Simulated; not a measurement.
# LiMgH (singlet): B2PLYP, RKS PBE0, RPA-PBE over vertical spin and charge gaps and displaced geometries, cc-pVTZ

How well do these functionals follow the top wave-function level for LiMgH (singlet) over vertical spin and charge gaps and displaced geometries?

Method: cc-pVTZ, all electrons in the functionals, frozen cores in the correlation of double hybrids and RPA; program: unnamed code, Gaussian basis.

The runs, in order: B2PLYP, RKS PBE0, RPA-PBE, at charge 0, singlet; charge 0, triplet; charge 1, doublet; displaced geometry v1; displaced geometry v2 (not every functional at every point).

29 further runs of the same task are left out: 12 for a known fault of the program, 8 that didn't finish, 9 set aside as unsound or not needed. Runs told in other sessions of the task aren't counted.

## Step 1: The system

The geometry is a PBE0/def2-TZVP stationary point (not a proven minimum).

3 atoms, charge 0, spin multiplicity 1.

Atoms are counted from 1 here; the program's logs count them from 0.

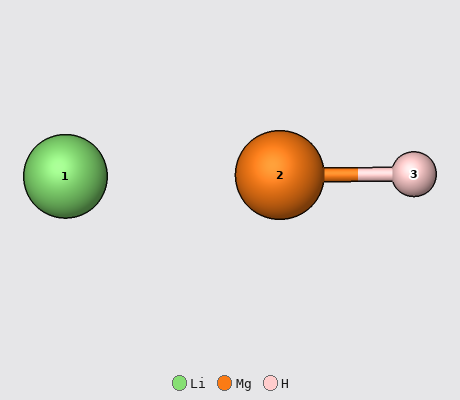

The structure; lithium green, magnesium orange, hydrogen pink; atoms are numbered from 1 in the order of the file.

No dispersion term is added.

The geometry shown and the zero of energy belong to the point charge 0, singlet. The yardstick, FCI, and other wave-function levels (R restricted, U unrestricted, valence and pair active spaces) come from earlier runs.

## Step 2: B2PLYP, charge 0, singlet

Contents of in.yaml:

```yaml
crystal:
  periodic: [false, false, false]
  atoms:
    - {symbol: Li, position_ang: [0.000000, 0.000000, 2.442033]}
    - {symbol: Mg, position_ang: [0.000000, 0.000000, -0.347867]}
    - {symbol: H, position_ang: [0.000000, 0.000000, -2.094167]}
basis:
  gaussian: {orbitals: cc-pVTZ}
magnetization: {spin_polarized: true, initial_magnetization: 0}
hamiltonian: {xc: {name: B2PLYP}}
correlation: {electrons: outside_noble_gas}
```

Launch:

```bash
$ dft run in.yaml --threads 1 --pin off --events-out ev --progress --plain --max-ram 2393MiB
```

Log:

```text
Functional definition: B2PLYP
  name "B2PLYP"
  cite "Grimme, J. Chem. Phys. 124, 034108 (2006) doi:10.1063/1.2148954"
  cite "Becke, Phys. Rev. A 38, 3098 (1988) doi:10.1103/PhysRevA.38.3098"
  cite "Lee, Yang & Parr, Phys. Rev. B 37, 785 (1988) doi:10.1103/PhysRevB.37.785"
  parameter a = 0.53
  parameter c = 0.27
  exchange = (1 - a)*b88_x + a*exact_x
  correlation = (1 - c)*lyp_c + c*(mp2_os + mp2_ss)
433 factors; integrals over basis functions are off by at most 1.9e-3 eV
mean field evaluation 1: about -5659.7335 eV, gradient 6.6e0 eV
mean field evaluation 2: about -5659.7396 eV, gradient 6.6e0 eV
mean field evaluation 4: about -5660.3318 eV, gradient 2.8e-1 eV
mean field evaluation 8: about -5660.3331 eV, gradient 4.3e-3 eV
mean field evaluation 16: about -5660.3331 eV, gradient 4.2e-6 eV
mean field evaluation 32: about -5660.3330 eV, gradient 6.3e-2 eV
mean field -5660.33311180 eV, -208.0134051471 hartree, gradient 4.2e-6 eV, S^2 0.000000; 4 other end points of the search recorded, 0 dependent functions left out
6 core orbitals not correlated: weight in the atoms' cores, before any rotation towards them, 1.000 or more for the frozen orbitals, at most 0.000 for the correlated occupied ones
reference -5660.33324978 eV, -208.0134102177 hartree; 2, 2 occupied and 70, 70 virtual orbitals, 433 factors
second order -1.88135005 eV of doubles, -0.00000000 eV of singles
Total energy: -5660.84121429 eV, -208.0320775693 hartree
```

It took 2.7 s on 1 thread of AMD EPYC 7B13, shared host.

From the report: ⟨S²⟩ of the determinant 0.000 (pure singlet: 0.00).

## Step 3: B2PLYP, charge 0, triplet

in.yaml, as its differences from that of step 2:

```diff
@@ -8,3 +8,3 @@
   gaussian: {orbitals: cc-pVTZ}
-magnetization: {spin_polarized: true, initial_magnetization: 0}
+magnetization: {spin_polarized: true, initial_magnetization: 2}
 hamiltonian: {xc: {name: B2PLYP}}
```

Same command.

Log (excerpt; [...] marks lines left out):

```text
Functional definition: B2PLYP
  name "B2PLYP"
  cite "Grimme, J. Chem. Phys. 124, 034108 (2006) doi:10.1063/1.2148954"
  cite "Becke, Phys. Rev. A 38, 3098 (1988) doi:10.1103/PhysRevA.38.3098"
  cite "Lee, Yang & Parr, Phys. Rev. B 37, 785 (1988) doi:10.1103/PhysRevB.37.785"
[...]
433 factors; integrals over basis functions are off by at most 1.9e-3 eV
[...]
mean field -5658.68511303 eV, -207.9528423093 hartree, gradient 7.7e-8 eV, S^2 2.006280; 5 other end points of the search recorded, 0 dependent functions left out
6 core orbitals not correlated: weight in the atoms' cores, before any rotation towards them, 1.000 or more for the frozen orbitals, at most 0.000 for the correlated occupied ones
reference -5658.68525934 eV, -207.9528476860 hartree; 3, 1 occupied and 69, 71 virtual orbitals, 433 factors
second order -1.22514434 eV of doubles, -0.00000000 eV of singles
Total energy: -5659.01604831 eV, -207.9650039565 hartree
```

Wall time 9.5 s (1 thread of AMD EPYC 7B13, shared host).

From the report: ⟨S²⟩ of the determinant 2.006 (pure triplet: 2.00).

From charge 0, singlet: +42.1 kcal/mol.

## Step 4: B2PLYP, charge 1, doublet

in.yaml, as its differences from that of step 3:

```diff
@@ -8,3 +8,4 @@
   gaussian: {orbitals: cc-pVTZ}
-magnetization: {spin_polarized: true, initial_magnetization: 2}
+total_charge: 1
+magnetization: {spin_polarized: true, initial_magnetization: 1}
 hamiltonian: {xc: {name: B2PLYP}}
```

The command is unchanged.

Log (excerpt; [...] marks lines left out):

```text
Functional definition: B2PLYP
  name "B2PLYP"
  cite "Grimme, J. Chem. Phys. 124, 034108 (2006) doi:10.1063/1.2148954"
  cite "Becke, Phys. Rev. A 38, 3098 (1988) doi:10.1103/PhysRevA.38.3098"
  cite "Lee, Yang & Parr, Phys. Rev. B 37, 785 (1988) doi:10.1103/PhysRevB.37.785"
[...]
433 factors; integrals over basis functions are off by at most 1.9e-3 eV
[...]
mean field -5654.30766491 eV, -207.7919740581 hartree, gradient 8.6e-6 eV, S^2 0.770393; 0 other end points of the search recorded, 0 dependent functions left out
6 core orbitals not correlated: weight in the atoms' cores, before any rotation towards them, 1.000 or more for the frozen orbitals, at most 0.000 for the correlated occupied ones
reference -5654.30782142 eV, -207.7919798095 hartree; 2, 1 occupied and 70, 71 virtual orbitals, 433 factors
second order -1.07238989 eV of doubles, -0.00000000 eV of singles
Total energy: -5654.59736669 eV, -207.8026204019 hartree
```

It took 1.8 s on 1 thread of AMD EPYC 7B13, shared host.

From the report: ⟨S²⟩ of the determinant 0.770 (pure doublet: 0.75).

From charge 0, singlet: +144.0 kcal/mol.

## Step 5: B2PLYP, displaced geometry v1

Contents of in.yaml:

```yaml
crystal:
  periodic: [false, false, false]
  atoms:
    - {symbol: Li, position_ang: [-0.015433, -0.009008, 2.463673]}
    - {symbol: Mg, position_ang: [-0.016266, -0.025151, -0.337380]}
    - {symbol: H, position_ang: [0.031698, 0.034159, -2.126293]}
basis:
  gaussian: {orbitals: cc-pVTZ}
magnetization: {spin_polarized: true, initial_magnetization: 0}
hamiltonian: {xc: {name: B2PLYP}}
correlation: {electrons: outside_noble_gas}
```

Launched as before.

Log (excerpt; [...] marks lines left out):

```text
Functional definition: B2PLYP
  name "B2PLYP"
  cite "Grimme, J. Chem. Phys. 124, 034108 (2006) doi:10.1063/1.2148954"
  cite "Becke, Phys. Rev. A 38, 3098 (1988) doi:10.1103/PhysRevA.38.3098"
  cite "Lee, Yang & Parr, Phys. Rev. B 37, 785 (1988) doi:10.1103/PhysRevB.37.785"
[...]
433 factors; integrals over basis functions are off by at most 1.8e-3 eV
[...]
mean field -5660.32253736 eV, -208.0130165436 hartree, gradient 4.0e-6 eV, S^2 0.000000; 4 other end points of the search recorded, 0 dependent functions left out
6 core orbitals not correlated: weight in the atoms' cores, before any rotation towards them, 1.000 or more for the frozen orbitals, at most 0.000 for the correlated occupied ones
reference -5660.32267559 eV, -208.0130216232 hartree; 2, 2 occupied and 70, 70 virtual orbitals, 433 factors
second order -1.88106781 eV of doubles, -0.00000000 eV of singles
Total energy: -5660.83056389 eV, -208.0316861743 hartree
```

Wall time 2.7 s (1 thread of AMD EPYC 7B13, shared host).

From the report: ⟨S²⟩ of the determinant 0.000 (pure singlet: 0.00).

From charge 0, singlet: +0.2 kcal/mol.

## Step 6: B2PLYP, displaced geometry v2

Contents of in.yaml:

```yaml
crystal:
  periodic: [false, false, false]
  atoms:
    - {symbol: Li, position_ang: [0.084376, 0.005225, 2.437031]}
    - {symbol: Mg, position_ang: [-0.080498, 0.013599, -0.341275]}
    - {symbol: H, position_ang: [-0.003878, -0.018825, -2.095756]}
basis:
  gaussian: {orbitals: cc-pVTZ}
magnetization: {spin_polarized: true, initial_magnetization: 0}
hamiltonian: {xc: {name: B2PLYP}}
correlation: {electrons: outside_noble_gas}
```

Same command.

Log (excerpt; [...] marks lines left out):

```text
Functional definition: B2PLYP
  name "B2PLYP"
  cite "Grimme, J. Chem. Phys. 124, 034108 (2006) doi:10.1063/1.2148954"
  cite "Becke, Phys. Rev. A 38, 3098 (1988) doi:10.1103/PhysRevA.38.3098"
  cite "Lee, Yang & Parr, Phys. Rev. B 37, 785 (1988) doi:10.1103/PhysRevB.37.785"
[...]
434 factors; integrals over basis functions are off by at most 1.1e-3 eV
[...]
mean field -5660.32826565 eV, -208.0132270544 hartree, gradient 3.5e-6 eV, S^2 0.000000; 6 other end points of the search recorded, 0 dependent functions left out
6 core orbitals not correlated: weight in the atoms' cores, before any rotation towards them, 1.000 or more for the frozen orbitals, at most 0.000 for the correlated occupied ones
reference -5660.32840370 eV, -208.0132321275 hartree; 2, 2 occupied and 70, 70 virtual orbitals, 434 factors
second order -1.88240551 eV of doubles, -0.00000000 eV of singles
Total energy: -5660.83665319 eV, -208.0319099517 hartree
```

Wall time 3.1 s (1 thread of AMD EPYC 7B13, shared host).

From the report: ⟨S²⟩ of the determinant 0.000 (pure singlet: 0.00).

From charge 0, singlet: +0.1 kcal/mol.

## Step 7: RKS PBE0, charge 0, singlet

Contents of in.yaml:

```yaml
crystal:
  periodic: [false, false, false]
  atoms:
    - {symbol: Li, position_ang: [0.000000, 0.000000, 2.442033]}
    - {symbol: Mg, position_ang: [0.000000, 0.000000, -0.347867]}
    - {symbol: H, position_ang: [0.000000, 0.000000, -2.094167]}
basis:
  gaussian: {orbitals: cc-pVTZ}
hamiltonian: {xc: {name: PBE0}}
```

Launched as before.

Log:

```text
Functional definition: PBE0
  name "PBE0"
  cite "Adamo & Barone, J. Chem. Phys. 110, 6158 (1999) doi:10.1063/1.478522"
  cite "Perdew, Burke & Ernzerhof, Phys. Rev. Lett. 77, 3865 (1996) doi:10.1103/PhysRevLett.77.3865"
  parent pbe
  parameter a = 0.25
  parameter kappa = 0.804
  parameter beta = 0.06672455060314922
  exchange = (1 - a)*pbe_x(kappa = kappa, mu = beta*pi^2/3) + a*exact_x
  correlation = pbe_c(beta = beta)
476 factors; their error is unknown
mean field evaluation 1: about -5660.1256 eV, gradient 1.1e1 eV
mean field evaluation 2: about -5660.5133 eV, gradient 6.8e0 eV
mean field evaluation 4: about -5660.8765 eV, gradient 1.1e-1 eV
mean field evaluation 8: about -5660.9604 eV, gradient 1.4e-2 eV
mean field -5660.96040659 eV, -208.0364578055 hartree, gradient 3.4e-5 eV, S^2 0.000000; 0 other end points of the search recorded, 0 dependent functions left out
reference -5660.96044231 eV, -208.0364591182 hartree; 8, 8 occupied and 70, 70 virtual orbitals, 476 factors
Total energy: -5660.96044231 eV, -208.0364591182 hartree
```

It took 0.81 s on 1 thread of AMD EPYC 7B13, shared host.

(Continued in part 2 of 2.)
